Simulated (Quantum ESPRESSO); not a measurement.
# Monolayer GaS, strain +4 %: surface electronic structure, part 2 of 4

Aim: the bands that angle-resolved photoemission would see on monolayer GaS, strain +4 %, and the vacuum level.

Quantum ESPRESSO 7.5; DFT, PBEsol, plane waves, ultrasoft GBRV pseudopotentials, scalar-relativistic.

So far: The structure; Projected DOS and spectra.

## 3. Relaxing the atoms

System of this step: GaS. The cell holds 4 atoms: 2 S and 2 Ga. Cell: a = 3.728 Å, b = 3.728 Å, c = 19.650 Å, α = 90.0°, β = 90.0°, γ = 120.0°. It derives from GaS. How the cell was made: sheets cut from a layered crystal; 1 sheet; biaxial strain (%): 4. Regions: L1, 1 atom (1 S); L2, 1 atom (1 Ga); L3, 1 atom (1 Ga); rest, 1 atom (1 S). Vacuum lies along c.

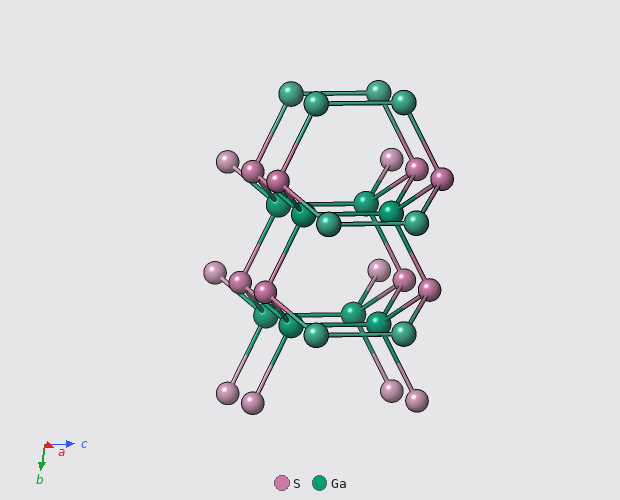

The cell of this step (sulfur pink, gallium teal). 2×2×1 cells are drawn. Some periodic images of atoms are drawn too.

Levels and vacuum steps follow bond lengths, so the atoms are relaxed first. A dispersion term is on.

relax.in reads:

```
&control
  calculation = 'relax'
  prefix = 'pes'
  outdir = './tmp'
  pseudo_dir = './pp'
  tprnfor = .true.
  nstep = 45
  forc_conv_thr = 0.00117
/
&system
  ibrav = 0
  nat = 4
  ntyp = 2
  ecutwfc = 40.0
  ecutrho = 200.0
  occupations = 'smearing'
  nbnd = 33
  smearing = 'fd'
  degauss = 0.00147
  vdw_corr = 'dft-d3'
  dftd3_version = 4
/
&electrons
  conv_thr = 2.4e-08
  mixing_beta = 0.3
  electron_maxstep = 120
  mixing_mode = 'local-TF'
/
&ions
/
ATOMIC_SPECIES
S 32.0600 s_pbesol_v1.4.uspp.F.UPF
Ga 69.7230 ga_pbesol_v1.4.uspp.F.UPF
CELL_PARAMETERS angstrom
 3.728400000 0.000000000 0.000000000
 -1.864200000 3.228889116 0.000000000
 0.000000000 0.000000000 19.650000000
ATOMIC_POSITIONS crystal
S 0.666666667 0.333333333 0.618320611
Ga 0.333333333 0.666666667 0.563104326
Ga 0.333333333 0.666666667 0.436895674
S 0.666666667 0.333333333 0.381679389
K_POINTS automatic
6 6 1 0 0 0
```

Run with:

```
$ OMP_NUM_THREADS=1 mpirun -n 4 pw.x -nk 4 -in relax.in > relax.out
```

The log of the run:

```text
[banner, memory and clock lines left out]
Program PWSCF v.7.5 starts

          URL

     Message from routine setup:
     using ibrav=0 with symmetry is DISCOURAGED, use correct ibrav instead

     G-vector sticks info

     bravais-lattice index     =            0
     lattice parameter (alat)  =       7.0457  a.u.
     unit-cell volume          =    1596.3745 (a.u.)^3
     number of atoms/cell      =            4
     number of atomic types    =            2
     number of electrons       =        50.00
     number of Kohn-Sham states=           33
     kinetic-energy cutoff     =      40.0000  Ry
     charge density cutoff     =     200.0000  Ry
     scf convergence threshold =      2.4E-08
     mixing beta               =       0.3000
     number of iterations used =            8  local-TF  mixing
     energy convergence thresh.=      1.0E-04
     force convergence thresh. =      1.2E-03
     Exchange-correlation= SLA  PW   PSX  PSC
                           (   1   4  10   8   0   0   0)
     nstep                     =           45

     celldm(1)=   7.045655  celldm(2)=   0.000000  celldm(3)=   0.000000
     celldm(4)=   0.000000  celldm(5)=   0.000000  celldm(6)=   0.000000

     crystal axes: (cart. coord. in units of alat)
               a(1) = (   1.000000   0.000000   0.000000 )
               a(2) = (  -0.500000   0.866025   0.000000 )
               a(3) = (   0.000000   0.000000   5.270357 )

     reciprocal axes: (cart. coord. in units 2 pi/alat)
               b(1) = (  1.000000  0.577350 -0.000000 )
               b(2) = (  0.000000  1.154701  0.000000 )
               b(3) = (  0.000000 -0.000000  0.189740 )

     PseudoPot. # 1 for S  read from file:
     ./pp/s_pbesol_v1.4.uspp.F.UPF
     Pseudo is Ultrasoft + core correction, Zval =  6.0
     Generated by new atomic code, or converted to UPF format
     Using radial grid of  907 points,  6 beta functions with:
                l(1) =   0
                l(2) =   0
                l(3) =   1
                l(4) =   1
                l(5) =   2
                l(6) =   2
     Q(r) pseudized with  8 coefficients,  rinner =    1.300   1.300   1.300
                                                       1.300   1.300

     PseudoPot. # 2 for Ga read from file:
     ./pp/ga_pbesol_v1.4.uspp.F.UPF
     Pseudo is Ultrasoft + core correction, Zval = 19.0
     Generated by new atomic code, or converted to UPF format
     Using radial grid of  871 points,  6 beta functions with:
                l(1) =   0
                l(2) =   0
                l(3) =   1
                l(4) =   1
                l(5) =   2
                l(6) =   2
     Q(r) pseudized with  8 coefficients,  rinner =    1.250   1.250   1.250
                                                       1.250   1.250

     atomic species   valence    mass     pseudopotential
     S                 6.00    32.06000     S ( 1.00)
     Ga               19.00    69.72300     Ga( 1.00)

     12 Sym. Ops. (no inversion) found

   Cartesian axes

     site n.     atom                  positions (alat units)
         1        S      tau(   1) = (   0.5000000   0.2886751   3.2587705  )
         2        Ga     tau(   2) = (  -0.0000000   0.5773503   2.9677610  )
         3        Ga     tau(   3) = (  -0.0000000   0.5773503   2.3025963  )
         4        S      tau(   4) = (   0.5000000   0.2886751   2.0115867  )

     DFT-D3 Dispersion Correction (3-body terms):
       Reference C6 values for interpolation:

         atom   Coordination number   C6
         S          0.000           268.01
         S          0.995           261.99
         S          1.990           251.62
         Ga         0.000           967.50
         Ga         0.960           843.30
         Ga         1.931           515.75
         Ga         2.923           344.63

       Values used:

         atom   Coordination number  R0_AB[au]  C6      C8
         S          2.965            3.128    251.62  12327.26
         Ga         4.118            3.740    344.63  38742.77
         Ga         4.118            3.740    344.63  38742.77
         S          2.965            3.128    251.62  12327.26

         Molecular C6 ( Ry / a.u.^6 ) =      4729.62

     number of k points=     7  Fermi-Dirac smearing, width (Ry)=  0.0015
                       cart. coord. in units 2pi/alat
        k(    1) = (   0.0000000   0.0000000   0.0000000), wk =   0.0555556
        k(    2) = (   0.0000000   0.1924501   0.0000000), wk =   0.3333333
        k(    3) = (   0.0000000   0.3849002   0.0000000), wk =   0.3333333
        k(    4) = (   0.0000000  -0.5773503   0.0000000), wk =   0.1666667
        k(    5) = (   0.1666667   0.2886751   0.0000000), wk =   0.3333333
        k(    6) = (   0.1666667   0.4811252   0.0000000), wk =   0.6666667
        k(    7) = (   0.3333333   0.5773503   0.0000000), wk =   0.1111111

     Dense  grid:    76115 G-vectors     FFT dimensions: (  32,  32, 180)

     Smooth grid:    54515 G-vectors     FFT dimensions: (  30,  30, 150)

     Initial potential from superposition of free atoms

     starting charge      47.9999, renormalised to      50.0000

     negative rho (up, down):  2.400E-03 0.000E+00
     Starting wfcs are   32 randomized atomic wfcs +    1 random wfcs

     per-process dynamical memory:    62.4 Mb

     Self-consistent Calculation

     iteration #  1     ecut=    40.00 Ry     beta= 0.30
     Davidson diagonalization with overlap
     ethr =  1.00E-02,  avg # of iterations =  8.1

     negative rho (up, down):  3.909E-03 0.000E+00

     total energy              =    -878.63696365 Ry
     estimated scf accuracy    <       9.41337269 Ry

     iteration #  2     ecut=    40.00 Ry     beta= 0.30
     Davidson diagonalization with overlap
     ethr =  1.00E-02,  avg # of iterations =  1.6

     negative rho (up, down):  8.310E-03 0.000E+00

     total energy              =    -877.93457321 Ry
     estimated scf accuracy    <       2.84601749 Ry

     iteration #  3     ecut=    40.00 Ry     beta= 0.30
     Davidson diagonalization with overlap
     ethr =  5.69E-03,  avg # of iterations =  2.0

     negative rho (up, down):  1.647E-02 0.000E+00

     total energy              =    -878.14132129 Ry
     estimated scf accuracy    <       0.31446402 Ry

     iteration #  4     ecut=    40.00 Ry     beta= 0.30
     Davidson diagonalization with overlap
     ethr =  6.29E-04,  avg # of iterations =  5.0

     negative rho (up, down):  1.983E-02 0.000E+00

     total energy              =    -878.18126240 Ry
     estimated scf accuracy    <       0.15326047 Ry

[...]
k = 0.1667 0.4811 0.0000 (  6829 PWs)   bands (ev):

[...]
k = 0.3333 0.5774 0.0000 (  6879 PWs)   bands (ev):

[...]
7.0398

     the Fermi energy is    -0.7510 ev

!    total energy              =    -878.23074914 Ry
[...]
smearing contrib. (-TS)   =      -0.00000000 Ry
     internal energy E=F+TS    =    -878.23074914 Ry

     The total energy is F=E-TS. E is the sum of the following terms:
     one-electron contribution =   -3131.97385304 Ry
     hartree contribution      =    1567.45125928 Ry
     xc contribution           =    -112.62682815 Ry
     ewald contribution        =     798.96485117 Ry
     DFT-D3 Dispersion         =      -0.04617840 Ry

     convergence has been achieved in  11 iterations

[...]
Forces acting on atoms (cartesian axes, Ry/au):

     atom    1 type  1   force =    -0.00000000   -0.00000000    0.00243697
     atom    2 type  2   force =    -0.00000000   -0.00000000   -0.00462282
     atom    3 type  2   force =     0.00000000    0.00000000    0.00462282
     atom    4 type  1   force =     0.00000000    0.00000000   -0.00243697

     Total force =     0.007390     Total SCF correction =     0.000116
     Energy error            =      2.6E-04 Ry
     Gradient error          =      4.6E-03 Ry/Bohr

     number of scf cycles    =   7
     number of bfgs steps    =   6

     energy             old  =    -878.2304867161 Ry
     energy             new  =    -878.2307491364 Ry

     CASE: energy            _new < energy            _old

     new trust radius        =       0.0084503294 bohr
     new conv_thr            =       0.0000000006 Ry

ATOMIC_POSITIONS (crystal)
S                0.6666666670        0.3333333330        0.6127488276
Ga               0.3333333330        0.6666666670        0.5618404873
Ga               0.3333333330        0.6666666670        0.4381595127
S                0.6666666670        0.3333333330        0.3872511724

     XML data file
     NEW-OLD atomic charge density approx. for the potential

[...]
per-process dynamical memory:    70.8 Mb

     Self-consistent Calculation

[...]
Threshold (ethr) on eigenvalues was too large:
     Diagonalizing with lowered threshold

[...]
total energy              =    -878.23079914 Ry
[...]
iteration #  3     ecut=    40.00 Ry     beta= 0.30
     Davidson diagonalization with overlap
     ethr =  4.67E-08,  avg # of iterations =  2.0

[...]
total energy              =    -878.23080206 Ry
     estimated scf accuracy    <       0.00000176 Ry

     iteration #  4     ecut=    40.00 Ry     beta= 0.30
     Davidson diagonalization with overlap
     ethr =  3.51E-09,  avg # of iterations =  2.3

     negative rho (up, down):  2.840E-04 0.000E+00

     total energy              =    -878.23080196 Ry
     estimated scf accuracy    <       0.00000062 Ry

     iteration #  5     ecut=    40.00 Ry     beta= 0.30
     Davidson diagonalization with overlap
     ethr =  1.24E-09,  avg # of iterations =  2.3

     negative rho (up, down):  2.963E-04 0.000E+00

     total energy              =    -878.23080207 Ry
     estimated scf accuracy    <       0.00000019 Ry

     iteration #  6     ecut=    40.00 Ry     beta= 0.30
     Davidson diagonalization with overlap
     ethr =  3.80E-10,  avg # of iterations =  2.6

     negative rho (up, down):  3.190E-04 0.000E+00

     total energy              =    -878.23080214 Ry
     estimated scf accuracy    <       0.00000008 Ry

     iteration #  7     ecut=    40.00 Ry     beta= 0.30
     Davidson diagonalization with overlap
     ethr =  1.51E-10,  avg # of iterations =  2.9

     negative rho (up, down):  3.395E-04 0.000E+00

     total energy              =    -878.23080216 Ry
     estimated scf accuracy    <       0.00000003 Ry

     iteration #  8     ecut=    40.00 Ry     beta= 0.30
     Davidson diagonalization with overlap
     ethr =  5.44E-11,  avg # of iterations =  3.4

     negative rho (up, down):  3.505E-04 0.000E+00

     total energy              =    -878.23080217 Ry
     estimated scf accuracy    <          2.6E-09 Ry

     iteration #  9     ecut=    40.00 Ry     beta= 0.30
     Davidson diagonalization with overlap
     ethr =  5.16E-12,  avg # of iterations =  4.1

     negative rho (up, down):  3.515E-04 0.000E+00

     total energy              =    -878.23080217 Ry
     estimated scf accuracy    <          1.2E-09 Ry

     iteration # 10     ecut=    40.00 Ry     beta= 0.30
     Davidson diagonalization with overlap
     ethr =  2.40E-12,  avg # of iterations =  2.4

     negative rho (up, down):  3.520E-04 0.000E+00

     End of self-consistent calculation

          k = 0.0000 0.0000 0.0000 (  6753 PWs)   bands (ev):

[...]
4.3877

          k = 0.0000 0.1925 0.0000 (  6798 PWs)   bands (ev):

[...]
5.3982

          k = 0.0000 0.3849 0.0000 (  6808 PWs)   bands (ev):

[...]
6.3548

          k = 0.0000-0.5774 0.0000 (  6816 PWs)   bands (ev):

[...]
7.0651

          k = 0.1667 0.2887 0.0000 (  6803 PWs)   bands (ev):

[...]
5.5663

          k = 0.1667 0.4811 0.0000 (  6829 PWs)   bands (ev):

   -95.1492 -95.1492 -95.1481 -95.1478 -95.1198 -95.1036 -16.0329 -15.9580
   -15.8985 -15.8106 -15.7509 -15.7025 -15.6991 -15.6182 -15.5899 -15.4732
   -13.3862 -13.2391  -8.2780  -7.2682  -5.0871  -4.6052  -4.3190  -3.2487
    -2.5097   1.4165   1.8115   3.2218   3.8284   3.8878   5.6849   6.4997
     6.5534

          k = 0.3333 0.5774 0.0000 (  6879 PWs)   bands (ev):

   -95.1493 -95.1493 -95.1482 -95.1482 -95.1200 -95.1036 -16.0371 -15.9681
   -15.8990 -15.8178 -15.7426 -15.7095 -15.6983 -15.6052 -15.6028 -15.4673
   -13.1421 -13.0306  -8.3850  -7.3707  -5.8182  -5.3865  -3.8084  -3.0878
    -2.9482   1.2552   2.2416   3.4819   4.4759   4.8937   5.7797   6.5977
     7.0326

     the Fermi energy is    -0.7516 ev

!    total energy              =    -878.23080219 Ry
     estimated scf accuracy    <          2.7E-10 Ry
     smearing contrib. (-TS)   =      -0.00000000 Ry
     internal energy E=F+TS    =    -878.23080219 Ry

     The total energy is F=E-TS. E is the sum of the following terms:
     one-electron contribution =   -3134.42878801 Ry
     hartree contribution      =    1568.67167110 Ry
     xc contribution           =    -112.62467962 Ry
     ewald contribution        =     800.19717821 Ry
     DFT-D3 Dispersion         =      -0.04618387 Ry

     convergence has been achieved in  10 iterations

     negative rho (up, down):  3.520E-04 0.000E+00

     Forces acting on atoms (cartesian axes, Ry/au):

     atom    1 type  1   force =     0.00000000    0.00000000    0.00090409
     atom    2 type  2   force =    -0.00000000   -0.00000000   -0.00075409
     atom    3 type  2   force =     0.00000000   -0.00000000    0.00075409
     atom    4 type  1   force =     0.00000000    0.00000000   -0.00090409

     Total force =     0.001665     Total SCF correction =     0.000052
     Energy error            =      5.3E-05 Ry
     Gradient error          =      9.0E-04 Ry/Bohr

     bfgs converged in   8 scf cycles and   7 bfgs steps
     (criteria: energy <  1.0E-04 Ry, force <  1.2E-03 Ry/Bohr)

     End of BFGS Geometry Optimization

     Final energy             =    -878.2308021855 Ry

     File ./tmp/pes.bfgs deleted, as requested
Begin final coordinates

ATOMIC_POSITIONS (crystal)
S                0.6666666670        0.3333333330        0.6127488276
Ga               0.3333333330        0.6666666670        0.5618404873
Ga               0.3333333330        0.6666666670        0.4381595127
S                0.6666666670        0.3333333330        0.3872511724
End final coordinates

     XML data file, charge density, pseudopotentials, collected wavefunctions

                                        0.00s GPU  (     733 calls)
```

Wall time 1.9 min (4 MPI ranks of Arm Neoverse V2, shared host); 7.5 min of CPU time.

The steps of the relaxation:

| step | energy less that of the first step (eV) | largest force (eV/Å) |
| --- | --- | --- |
| 1 | 0.0000 | 0.6055 |
| 2 | -0.0152 | 0.4776 |
| 3 | -0.0268 | 0.3602 |
| 4 | -0.0384 | 0.2115 |
| 5 | -0.0487 | 0.3148 |
| 6 | -0.0537 | 0.2746 |
| 7 | -0.0573 | 0.1189 |
| 8 | -0.0580 | 0.0232 |

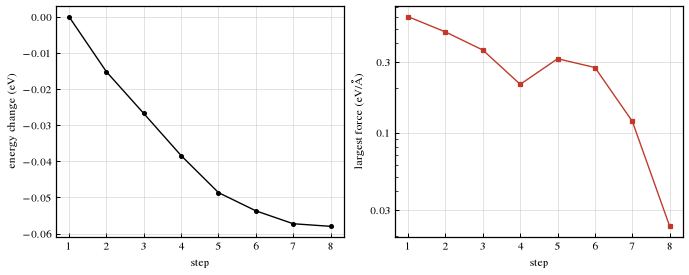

Energy and largest force along the relaxation.

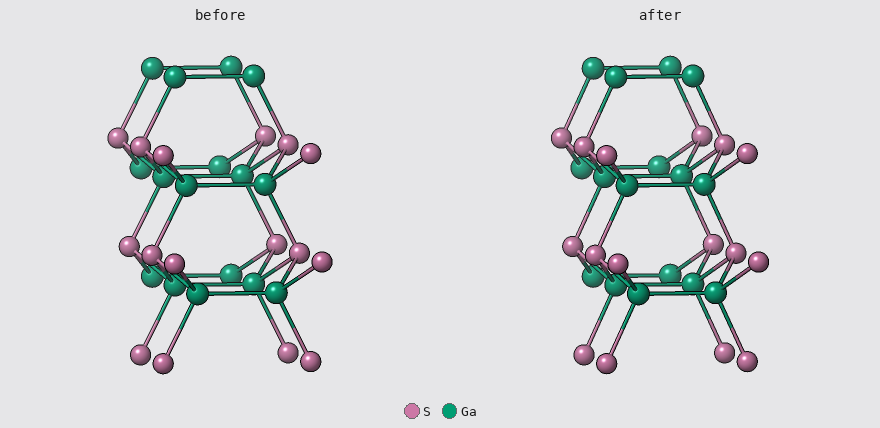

Before and after, at one scale.

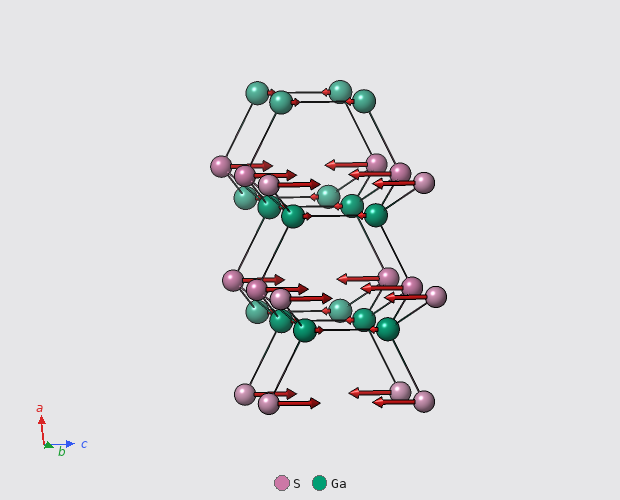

Displacements in the relaxation, exaggerated; the longest in the cell stands for 0.11 Å. 2×2×1 cells are drawn. Some periodic images of atoms are drawn too.

The atoms that moved most (Å):

| atom | dx | dy | dz | length |
| --- | --- | --- | --- | --- |
| S4 | 0.000 | 0.000 | 0.109 | 0.109 |
| S1 | 0.000 | 0.000 | -0.109 | 0.109 |
| Ga2 | 0.000 | 0.000 | -0.025 | 0.025 |
| Ga3 | 0.000 | 0.000 | 0.025 | 0.025 |

Final coordinates:

```cif
data_structure
_symmetry_space_group_name_H-M 'P 1'
_symmetry_Int_Tables_number 1
_cell_length_a 3.7284
_cell_length_b 3.7284
_cell_length_c 19.6500
_cell_angle_alpha 90.000
_cell_angle_beta 90.000
_cell_angle_gamma 120.000
_cell_volume 236.56
loop_
_atom_site_label
_atom_site_type_symbol
_atom_site_fract_x
_atom_site_fract_y
_atom_site_fract_z
_atom_site_occupancy
S1 S 0.66667 0.33333 0.61275 1
Ga2 Ga 0.33333 0.66667 0.56184 1
Ga3 Ga 0.33333 0.66667 0.43816 1
S4 S 0.66667 0.33333 0.38725 1
```

This step gave:

```yaml
free_energy: -11948.9388 eV
fermi_energy: -0.7516 eV
gap_on_the_k_mesh: 1.594 eV
```

The relaxation ends 15 meV an atom lower, with a largest force of 0.023 eV/Å.

(Continued in part 3 of 4.)

[Logs are printed without paths, hosts, clocks, repeated set-up lines and the standing remarks that a program may print on its own settings, such as how far it seeks lower states.]

[Hosts, paths, dates, database ids (printed as entryN), source tags and the programs' standing remarks are cut or masked in the printed files.]

[Maps of the electrostatic potential energy from the unnamed code leave out the sawtooth potential of an applied field or a dipole correction, so their vacuum need not be flat; work functions include it.]
